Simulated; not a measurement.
TiH6O2F6

Input

```
crystal:
  lattice:
    - [5.627446, 0.0, 0.0]
    - [-2.813723, 4.873511, 0.0]
    - [0.0, 0.0, 5.543999]
  atoms:
    - { symbol: Ti, position: [0.0, 0.0, 0.0] }
    - { symbol: H, position: [0.160258, 0.49156, 0.277459] }
    - { symbol: H, position: [0.50844, 0.668698, 0.277459] }
    - { symbol: H, position: [0.49156, 0.160258, 0.722541] }
    - { symbol: H, position: [0.331302, 0.839742, 0.277459] }
    - { symbol: H, position: [0.668698, 0.50844, 0.722541] }
    - { symbol: H, position: [0.839742, 0.331302, 0.722541] }
    - { symbol: O, position: [0.3333333333333333, 0.6666666666666666, 0.326577] }
    - { symbol: O, position: [0.6666666666666666, 0.3333333333333333, 0.673423] }
    - { symbol: F, position: [0.300462, 0.086393, 0.208715] }
    - { symbol: F, position: [0.913607, 0.214069, 0.208715] }
    - { symbol: F, position: [0.086393, 0.300462, 0.791285] }
    - { symbol: F, position: [0.785931, 0.699538, 0.208715] }
    - { symbol: F, position: [0.214069, 0.913607, 0.791285] }
    - { symbol: F, position: [0.699538, 0.785931, 0.791285] }
basis:
  ecutwfc: 530.622031796766
kpoints:
  mp_grid:
    grid: [4, 4, 3]
hamiltonian:
  xc: r2scan
  pseudopotentials:
    kind: paw
scf:
  occupations:
    method: fixed
output:
  write_density: true
  write_potential: true
  volumetric_format: npy
  elf: true
  stress: true
  eigenvalues: true
```

Below, planes, directions and counts refer to the conventional cell (a = 5.63 Å, b = 5.63 Å, c = 5.54 Å, α = 90.00°, β = 90.00°, γ = 120.00°).

Space group P321; a structure from a database of computed crystals, not necessarily the ambient phase; computed pressure about −3 GPa in this cell; computed without spin polarisation.

Level of theory: DFT r2SCAN, plane waves, PAW.

Core electrons are frozen (PAW), and the valence fields are smoothed inside the atomic spheres.

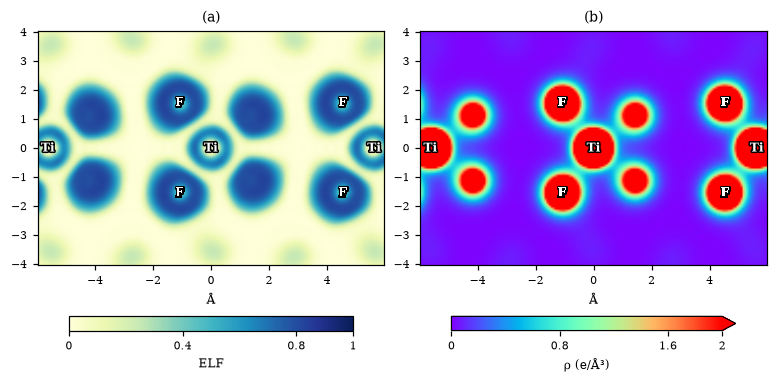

Figure 1. (a) electron localisation function; (b) valence electron density on the (101) plane of the conventional cell.

### Describe what can be read from this map.

- The section cuts through Ti and F sites.
- Atoms just off the plane (F, 0.4 Å away) can leave unmarked features too.
- Ti–F (1.90 Å): ρ at the midpoint is about 0.74 e/Å³; the ELF peaks at about 0.80 in the valence shell of F, 0.6 Å from its nucleus, and drops to about 0.15 between the two atoms; no shared electron pair shows on this line.
- Between the atoms the lowest density in this plane is 0.007 e/Å³.
- The features right at Ti lie inside the PAW spheres, where the map follows smoothed inner orbitals and isn't to be read closely.

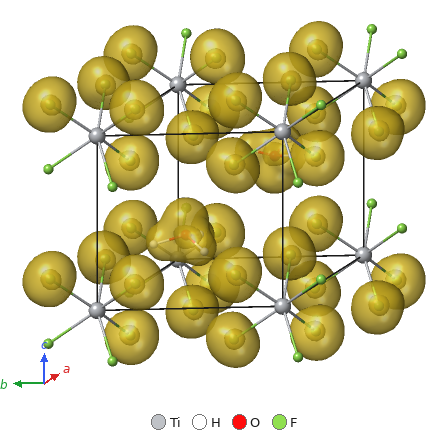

Figure 2. Isosurface of the ELF at 0.7 (yellow), seen at an oblique angle. Core shells and regions of very low density are left out. Sticks mark near contacts.

### Where are the electrons localised?

The surface consists of six regions wrapped around F (the valence shell of each) and two joined regions spread over several atoms (H, O), in which their bonds and any lone pairs are merged, counted in one cell of 15 atoms. Regions shared between cells count once. Profiles from the grid: O–H (1.02 Å): the ELF climbs to about 0.95 towards the hydrogen, as it does in any bond to H: a covalent bond by its length.

### Does the calculation make it a metal, or give it a gap?

It is gapped, with a Kohn–Sham gap of 5.1 eV on the k-point mesh (the band edges may lie off the mesh, which would make the gap smaller).

Time and hardware: the run behind this (15 atoms in its input) needed 22 s (wall time) on one thread of Arm Neoverse V1. The host was shared, and the program was a development build.
